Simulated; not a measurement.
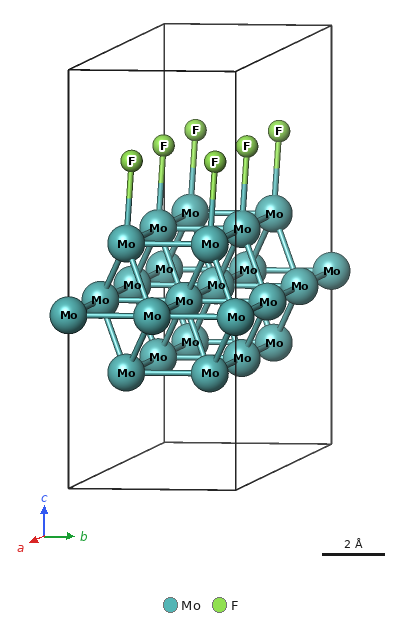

Fig. 1: The structure (ball-and-stick view of the 3 × 2 repeat of the cell, with the vacuum cut short, seen slightly off an axis). An atom can appear more than once, as a periodic image.

# Mo3F: single-point calculation

The run: single-point calculation of Mo3F (slab, 4 atoms in the cell). Method and program: DFT PBE, scalar-relativistic, plane waves, PAW, PAW set soft_1, spin-polarised.

The structure derives from an entry of the Crystallography Open Database. Figures and captions count atoms from 1; the log counts them from 0 in places.

**The input**
```yaml
crystal:
  lattice:
    - [2.7370454666, 0.0, 0.0]
    - [-0.9123484889, 2.5805112132, 0.0]
    - [0.0, 0.0, 21.3082440453]
  atoms:
    - { symbol: Mo, position: [0.5, 0.5, 0.187720771] }
    - { symbol: Mo, position: [0.0, 0.0, 0.2888166432] }
    - { symbol: Mo, position: [0.5, 0.5, 0.3899074944] }
    - { symbol: F, position: [1.3333333333, 0.5, 0.515211109], spin: 1.0 }
basis:
  ecutwfc: 420
kpoints:
  mp_grid: { grid: [10, 10, 1] }
hamiltonian:
  xc: pbe
  pseudopotentials: { kind: paw, paw: { folder: soft_1 } }
scf:
  occupations: { method: gaussian, width: 0.1 }
output:
  forces: true
  eigenvalues: true
  populations: true
magnetization:
  spin_polarized: true
efield:
  axis: 3
  dipole_correction: true
  ramp_width: 0.04
```

Hardware: 1 thread of Intel Xeon (Granite Rapids), 32 GiB of memory available, shared host.

Launched with:
```bash
dft run input.yaml --threads 1 --pin off --max-ram 3072MiB --backend cpu --events-out ev --progress --plain --runs-dir out
```

**Output**
```
Engine: dft, x86_64-unknown-linux-gnu
Pseudopotentials: kind: paw
Pseudopotential: Mo, paw, valence charge 14, recommended cutoff 420 eV (normal), [file]
Pseudopotential: F, paw, valence charge 7, recommended cutoff 420 eV (normal), [file]
Functional definition: PBE
  parameter kappa = 0.804
  parameter beta = 0.06672455060314922
  exchange = pbe_x(kappa = kappa, mu = beta*pi^2/3)
  correlation = pbe_c(beta = beta)
Crystal: 4 atoms, lattice volume = 150.500 Å³
Basis set: ecut = 420 eV, 2989 PW (Γ), exchange–correlation on 40×40×288 points (8 copies of the dense FFT grid, shifted against one another)
Bands: 30, of which v1, the nominal top of the filled ones, is band 25 counted from 1 (24 counted from 0)
Symmetry: 1 space group operations
k-points: 52 of 100 (time reversal used)
Non-local potential: Mo, projectors of the file, l = 0: 3, l = 1: 2, l = 2: 2, l = 3: 1
Non-local potential: F, projectors of the file, l = 0: 2, l = 1: 2, l = 2: 1
PAW form: soft (Blöchl's): semilocal exchange-correlation on the pseudo side does not see the compensation charge
PAW one-centre angular grid: Mo, 590 points (default); XC on 64 Gauss nodes
PAW one-centre angular grid: F, 110 points (default); XC on 64 Gauss nodes
Initial density: superposition of atomic densities (neutral atoms: chi_scale 0, normalization atom)
Starting moments: Σ|m| = 1 μB on 1 of 4 sites
Initial wavefunctions: pseudopotential atomic-orbital guess
Functional: x = pbe(κ = 0.804, μ = 0.2195149727645171), c = pbe(β = 0.06672455060314922)
SCF iter   1: F=—  HF=-15674.339816 eV  |F-HF|=—  |Δ(HF+E_count)|=         —  Δρ=6.00e-2 (↑3.25e-2 ↓6.00e-2)  dr2=2.22e1  dr2_m=1.10e0  M=0.005 μB ∫|m|=0.124 μB  β_m=0.30  ethr=3.10e-3  p=-0.000 e·Å  D=-4.37e-7 V/Å  ΔV_dip=0.00 eV  dr2_dipole=8.08e0  V_vac-E_F(+/−)=6.28/6.28 eV  ⟨swp⟩=7.5  Hψ=14277  notcnv=0
Mixer restart at iter 1: flushing history
efield: sawtooth ramp at fractional position 0.8315 (placed from the atoms, in the widest stretch of the axis that holds none; the zero of the levels goes with the place), width 0.0400; the density the first Hamiltonian is built on has a dipole p = -0.000 e·Å; the dipole correction subtracts the counter field D = -4.37e-7 V/Å, which shifts the + side's vacuum level by +0.00 eV against the − side's; the planar-averaged density in the ramp window peaks in size at 1.1e-6 e/Å³
preconditioner: auto → LDOS  [metal: Δε(μ)=0.058 eV  Ē_g=4.277 eV  σ=0.100 eV  W_gap=0.32  n_scr=14 (ndim 8)  ℏωp=14.5 eV  f_vac=0.526  D(μ)=1.59/eV (n_scr^D=8)]
spin=Collinear: LDOS preconditioning applied to the charge; magnetization (m = ρ↑ − ρ↓) channel mixes plain (no charge-response kernel on spin).
SCF iter   2: F=—  HF=-15672.424553 eV  |F-HF|=—  |Δ(HF+E_count)|=    1.92e0  Δρ=1.91e-2 (↑1.90e-2 ↓1.91e-2)  dr2=1.82e0  dr2_m=9.37e-2  M=0.398 μB ∫|m|=0.478 μB  β_m=0.36  ethr=3.10e-3  p=-0.167 e·Å  D=-2.01e-1 V/Å  ΔV_dip=4.28 eV  dr2_dipole=9.26e-2  V_vac-E_F(+/−)=9.57/5.29 eV  ⟨swp⟩=3.8  Hψ=8685  notcnv=0  defer=70
density mixer auto → msr1: a metal under ldos (density of states about μ 2.02 of a free-electron gas's, 14 screened modes)
SCF iter   3: F=—  HF=-15671.952816 eV  |F-HF|=—  |Δ(HF+E_count)|=   4.72e-1  Δρ=1.16e-2 (↑9.95e-3 ↓1.16e-2)  dr2=7.50e-1  dr2_m=2.27e-2  M=0.535 μB ∫|m|=0.618 μB  β_m=0.60  ethr=3.10e-3  p=-0.222 e·Å  D=-2.67e-1 V/Å  ΔV_dip=5.69 eV  dr2_dipole=1.86e-1  V_vac-E_F(+/−)=10.63/4.94 eV  ⟨swp⟩=2.1  Hψ=5605  notcnv=0  defer=59
SCF iter   4: F=—  HF=-15671.924116 eV  |F-HF|=—  |Δ(HF+E_count)|=   2.87e-2  Δρ=4.44e-3 (↑3.41e-3 ↓4.44e-3)  dr2=9.00e-2  dr2_m=6.52e-3  M=0.474 μB ∫|m|=0.553 μB  β_m=0.73  ethr=1.53e-3  p=-0.209 e·Å  D=-2.52e-1 V/Å  ΔV_dip=5.37 eV  dr2_dipole=4.96e-3  V_vac-E_F(+/−)=10.27/4.90 eV  ⟨swp⟩=2.2  Hψ=4507  notcnv=0  defer=56
SCF iter   5: F=—  HF=-15671.928824 eV  |F-HF|=—  |Δ(HF+E_count)|=   4.71e-3  Δρ=1.44e-3 (↑1.41e-3 ↓1.44e-3)  dr2=5.54e-3  dr2_m=1.13e-3  M=0.469 μB ∫|m|=0.544 μB  β_m=0.78  ethr=1.84e-4  p=-0.214 e·Å  D=-2.58e-1 V/Å  ΔV_dip=5.49 eV  dr2_dipole=1.09e-3  V_vac-E_F(+/−)=10.28/4.79 eV  ⟨swp⟩=2.5  Hψ=5808  notcnv=0  defer=49
SCF iter   6: F=—  HF=-15671.929157 eV  |F-HF|=—  |Δ(HF+E_count)|=   3.33e-4  Δρ=7.94e-4 (↑3.23e-4 ↓7.94e-4)  dr2=8.69e-4  dr2_m=2.43e-4  M=0.474 μB ∫|m|=0.547 μB  β_m=0.84  ethr=1.13e-5  p=-0.220 e·Å  D=-2.65e-1 V/Å  ΔV_dip=5.64 eV  dr2_dipole=7.78e-5  V_vac-E_F(+/−)=10.35/4.71 eV  ⟨swp⟩=3.2  Hψ=6433  notcnv=0  defer=49
SCF iter   7: F=—  HF=-15671.929496 eV  |F-HF|=—  |Δ(HF+E_count)|=   3.39e-4  Δρ=4.27e-4 (↑1.73e-4 ↓4.27e-4)  dr2=5.67e-4  dr2_m=8.41e-5  M=0.479 μB ∫|m|=0.551 μB  β_m=0.91  ethr=1.77e-6  p=-0.222 e·Å  D=-2.68e-1 V/Å  ΔV_dip=5.70 eV  dr2_dipole=5.66e-5  V_vac-E_F(+/−)=10.37/4.67 eV  ⟨swp⟩=2.7  Hψ=5982  notcnv=0  defer=48
SCF iter   8: F=—  HF=-15671.929532 eV  |F-HF|=—  |Δ(HF+E_count)|=   3.58e-5  Δρ=2.37e-4 (↑1.12e-4 ↓2.37e-4)  dr2=3.08e-4  dr2_m=1.90e-5  M=0.479 μB ∫|m|=0.550 μB  β_m=0.83  ethr=1.16e-6  p=-0.223 e·Å  D=-2.68e-1 V/Å  ΔV_dip=5.71 eV  dr2_dipole=2.11e-5  V_vac-E_F(+/−)=10.36/4.64 eV  ⟨swp⟩=2.8  Hψ=5713  notcnv=0  defer=48
SCF iter   9: F=—  HF=-15671.929509 eV  |F-HF|=—  |Δ(HF+E_count)|=   2.32e-5  Δρ=7.85e-5 (↑6.64e-5 ↓7.85e-5)  dr2=3.72e-5  dr2_m=4.27e-6  M=0.477 μB ∫|m|=0.548 μB  β_m=0.90  ethr=6.29e-7  p=-0.223 e·Å  D=-2.68e-1 V/Å  ΔV_dip=5.72 eV  dr2_dipole=1.88e-5  V_vac-E_F(+/−)=10.35/4.63 eV  ⟨swp⟩=2.6  Hψ=5254  notcnv=0  defer=48
SCF iter  10: F=—  HF=-15671.929509 eV  |F-HF|=—  |Δ(HF+E_count)|=   1.89e-7  Δρ=2.79e-5 (↑2.32e-5 ↓2.79e-5)  dr2=3.36e-6  dr2_m=4.88e-7  M=0.477 μB ∫|m|=0.548 μB  β_m=0.95  ethr=7.58e-8  p=-0.223 e·Å  D=-2.68e-1 V/Å  ΔV_dip=5.72 eV  dr2_dipole=5.74e-7  V_vac-E_F(+/−)=10.35/4.63 eV  ⟨swp⟩=2.2  Hψ=4375  notcnv=0  defer=48
SCF iter  11: F=—  HF=-15671.929510 eV  |F-HF|=—  |Δ(HF+E_count)|=   4.93e-7  Δρ=1.20e-5 (↑7.55e-6 ↓1.20e-5)  dr2=1.06e-6  dr2_m=2.47e-8  M=0.477 μB ∫|m|=0.549 μB  β_m=0.87  ethr=6.85e-9  p=-0.223 e·Å  D=-2.69e-1 V/Å  ΔV_dip=5.72 eV  dr2_dipole=4.25e-7  V_vac-E_F(+/−)=10.35/4.63 eV  ⟨swp⟩=2.8  Hψ=5484  notcnv=0  defer=48
SCF iter  12: F=—  HF=-15671.929510 eV  |F-HF|=—  |Δ(HF+E_count)|=   1.10e-7  Δρ=3.28e-6 (↑2.61e-6 ↓3.28e-6)  dr2=7.18e-8  dr2_m=3.13e-9  M=0.477 μB ∫|m|=0.548 μB  β_m=0.92  ethr=2.17e-9  p=-0.223 e·Å  D=-2.69e-1 V/Å  ΔV_dip=5.72 eV  dr2_dipole=1.33e-8  V_vac-E_F(+/−)=10.35/4.63 eV  ⟨swp⟩=1.5  Hψ=3536  notcnv=0  defer=48
SCF iter  13: F=—  HF=-15671.929510 eV  |F-HF|=—  |Δ(HF+E_count)|=   5.26e-8  Δρ=7.17e-6 (↑1.12e-6 ↓7.17e-6)  dr2=3.84e-7  dr2_m=1.74e-8  M=0.477 μB ∫|m|=0.549 μB  β_m=0.81  ethr=1.46e-10  p=-0.223 e·Å  D=-2.69e-1 V/Å  ΔV_dip=5.72 eV  dr2_dipole=1.79e-7  V_vac-E_F(+/−)=10.35/4.63 eV  ⟨swp⟩=2.8  Hψ=5957  notcnv=0  defer=48
SCF iter  14: F=—  HF=-15671.929510 eV  |F-HF|=—  |Δ(HF+E_count)|=  4.69e-10  Δρ=3.74e-6 (↑4.69e-7 ↓3.74e-6)  dr2=8.90e-8  dr2_m=4.77e-9  M=0.477 μB ∫|m|=0.548 μB  β_m=0.84  ethr=1.46e-10  p=-0.223 e·Å  D=-2.69e-1 V/Å  ΔV_dip=5.72 eV  dr2_dipole=4.61e-8  V_vac-E_F(+/−)=10.35/4.63 eV  ⟨swp⟩=8.2  Hψ=14464  notcnv=0
SCF iter  15: F=-15671.929510 eV  HF=-15671.929510 eV  |F-HF|=5.52e-9  |Δ(HF+E_count)|=  4.75e-10  Δρ=1.04e-6 (↑3.66e-7 ↓1.04e-6)  dr2=6.79e-9  dr2_m=2.58e-10  M=0.477 μB ∫|m|=0.548 μB  ethr=1.46e-10  p=-0.223 e·Å  D=-2.69e-1 V/Å  ΔV_dip=5.72 eV  dr2_dipole=2.16e-9  V_vac-E_F(+/−)=10.35/4.63 eV  ⟨swp⟩=3.0  Hψ=7372  notcnv=0
SCF 1 converged in 15 iterations: F = -15671.929510 eV  dr2 = 6.79e-9
  greatest PAW one-centre occupation: 0.999 electrons in one spin orbital (limit 2), on the Mo atom at site 1 (counted from 0), in its partial waves of l = 0
```

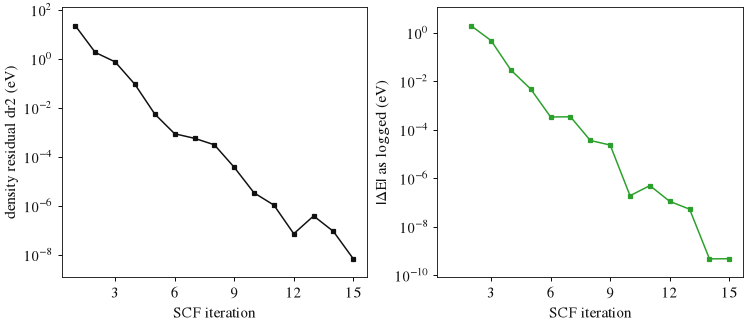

Fig. 2: Convergence of the self-consistent field: density residual dr2 and size of the energy change against the SCF iteration. The residual comes down, with one marked jump up, by a factor of about 5, at step 13.

```
SCF converged after 15 iterations
Magnetization: 0.4770 μB (24.7385 up, 24.2615 down)
Absolute magnetization: 0.5498 μB (∫|ρ↑−ρ↓|, with the PAW one-centre terms)
Spin contamination: 0.0550 ħ² per cell (⟨S²⟩ above its minimum at these occupations)
Per-site moments (μB) at R_I (Å): [(0.0009611394420056494, 1.1020477297954832), (-0.004868391331190668, 1.1020121451455807), (-0.003227641916790148, 1.1020121451455807), (0.4950569120890251, 1.1173341242343802)]
Free energy (F): -15671.929510 eV
Harris-Foulkes:  -15671.929510 eV  (|F-HF|=5.52e-9)
Internal energy: -15671.905079 eV  (E = F + TS)
E sigma→0 (E₀):  -15671.917295 eV
Entropy (-TS):   -0.024431 eV (-6.108 meV/atom)
Fermi energy:    1.902288 eV
Dipole field:    D = -0.268575 V/Å  (p = -0.223377 e·Å, saw-weighted, corrected)
Work function:   Φ+ = 10.3535 eV   Φ− = 4.6306 eV
Levels:          The Fermi level and band energies are counted from a zero that moves with the ramp; work functions are not
--- Per-component energies (eV) ---
  E_band       = -997.207664
  E_kinetic    = 1452.707185
  E_local      = -44696.680648  (includes V_loc(G=0)·N_el)
  E_nonlocal   = 533.915530
  E_hartree    = 21511.026578
  E_xc         = -600.196507
  E_vxc        = -750.378786  (∫ρ·V_xc dr)
  E_paw        = -9839.050599  (= ΣΔE_a)
  E_vpaw       = -550.395433  (= ΣTr[D̂ρ^β])
  E_aug_tail   = 0.000816  (compensation charges beyond the density's cutoff)
  E_efield     = 0.029997  (sawtooth field / dipole correction)
  E_vefield    = -8.439166  (∫n·V_field dr)
  E_ewald      = 15966.342570
  E_smearing   = -0.024431  (= −TS)
  E_closure    = -0.000000  (closes the sum)
  Σ components = -15671.929510   (vs F -15671.929510, Δ=0.00e0)
--- Forces (eV/Å), atoms counted from 1 ---
  atom   1  Mo    -0.00911324    -0.00676092     0.03230287
  atom   2  Mo     0.04806224     0.02068682    -0.13322478
  atom   3  Mo    -0.22154091    -0.06110458     2.28728553
  atom   4  F      0.18259198     0.04717869    -2.18637110
  max |Σ_I F_I| component: 7.48e-6 eV/Å
--- Band table (eV; the first three rows and the last of 104) ---
  k-point 0 ↑: bands = ["-59.3749", "-59.1873", "-59.0569", "-33.9056", "-33.2997", "-33.0550", "-32.7607", "-32.7542", "-32.7149", "-32.6632", "-32.5671", "-32.4722", "-18.6820", "-4.5342", "-3.1514", "-2.9397", "-1.3205", "-0.5823", "-0.3322", "0.4298", "0.6295", "0.8843", "0.9931", "1.0533", "1.1666", "2.5207", "3.2137", "3.2789", "3.3470", "3.5442"]
  k-point 1 ↑: bands = ["-59.3581", "-59.1770", "-59.0481", "-33.8768", "-33.3501", "-33.0464", "-32.8647", "-32.8052", "-32.7219", "-32.6723", "-32.6178", "-32.5105", "-18.6552", "-4.2257", "-2.8531", "-2.6378", "-1.2460", "-0.5641", "-0.2852", "0.3334", "0.4405", "0.7551", "0.8515", "1.0547", "1.4332", "1.9415", "2.9380", "3.0630", "3.3022", "3.5886"]
  k-point 2 ↑: bands = ["-59.3128", "-59.1507", "-59.0250", "-33.8051", "-33.5051", "-33.0980", "-33.0521", "-32.9495", "-32.8218", "-32.7414", "-32.6554", "-32.5363", "-18.5841", "-3.4741", "-2.1837", "-2.1107", "-1.0904", "-0.5842", "-0.1587", "0.0451", "0.1360", "0.3613", "0.8734", "0.9913", "1.2714", "1.9229", "2.8742", "3.0063", "3.2355", "3.5558"]
  k-point 51 ↓: bands = ["-59.1322", "-58.9849", "-58.8578", "-34.0289", "-33.7404", "-33.5553", "-33.5489", "-33.5305", "-33.1797", "-33.0983", "-33.0113", "-32.7325", "-17.3417", "-3.2086", "-2.9450", "-2.7398", "-2.0310", "-0.9020", "-0.8945", "0.3565", "0.7371", "1.2026", "1.7143", "2.3497", "2.8732", "3.3085", "4.7579", "4.8189", "5.0599", "5.8571"]
--- Löwdin populations: 4 sites ---
  site symbol       q [e]    m [muB]
     0     Mo     13.9619     0.0035
     1     Mo     13.8629    -0.0061
     2     Mo     13.6883    -0.0160
     3      F      7.2397     0.4976
  spilling = 0.005045 (of n_electrons = 49.000000)
```

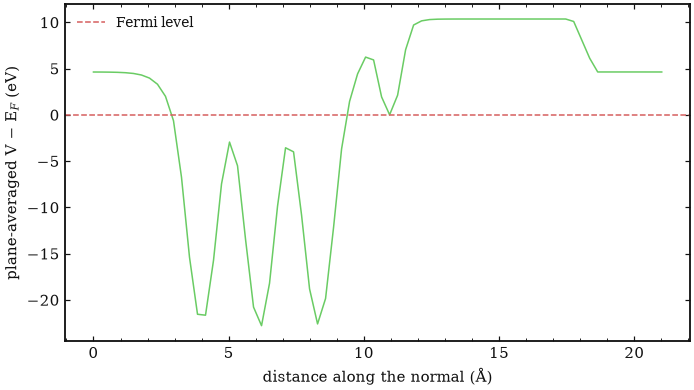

Fig. 3: Plane average of the electrostatic potential energy of an electron across the cell, from the Fermi level. The vacuum level lies 10.35 eV above the Fermi level on the upper side and 4.63 eV on the lower.

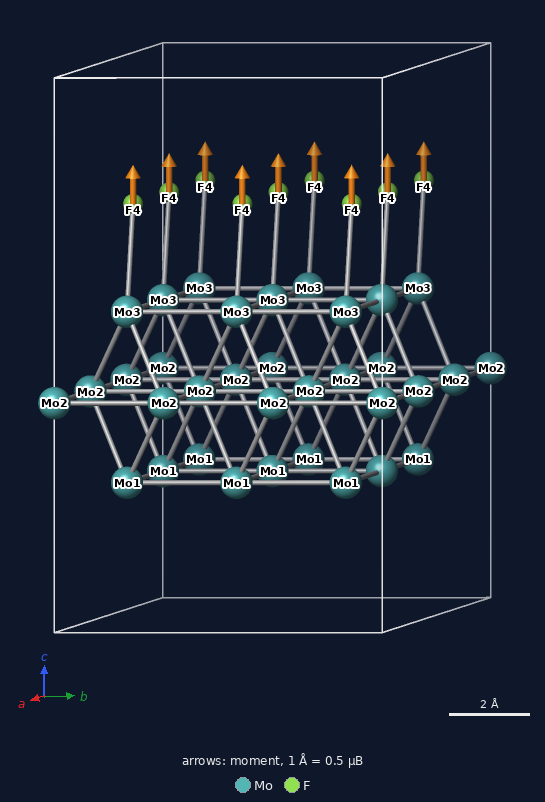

Fig. 4: Magnetic moments of the sites as orange arrows (ball-and-stick view of the 3 × 3 repeat of the cell, with the vacuum cut short, seen slightly off an axis; atoms are numbered from 1 in the order of the input); small moments hardly show. The run is collinear, so the axis drawn is arbitrary. Site moments: F4 (0.50 μB). They are counted near the atoms and needn't add up to the moment of the cell.

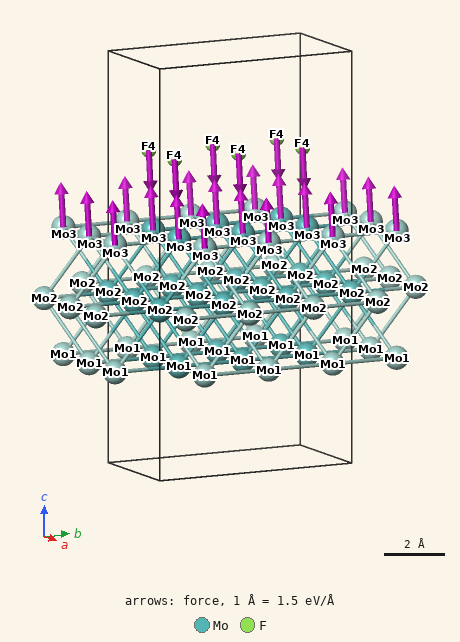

Fig. 5: Forces on the atoms as pink arrows (ball-and-stick view of the 2 × 3 repeat of the cell, with the vacuum cut short, seen slightly off an axis; neighbours outside the cell are drawn fainter; atoms are numbered from 1 in the order of the input); the smallest are left out. The largest act on Mo3 (2.30 eV/Å); F4 (2.19 eV/Å). The geometry is not a stationary point of this energy.

**Key numbers**

| quantity | value |
| --- | --- |
| outcome | converged |
| electrons treated | 49 |
| free energy | −15671.9295 eV |
| work function, top face | 10.35 eV |
| work function, bottom face | 4.63 eV |
| Fermi energy | 1.902 eV |
| gap on the k-point mesh | none (metallic) |
| net moment of the cell | 0.48 μB |
| integrated absolute moment | 0.55 μB |
| work function (upper face) | 10.35 eV |
| largest force (length of the vector) | 2.299 eV/Å |
| wall time | 42 s |
| peak memory | 0.62 GiB |
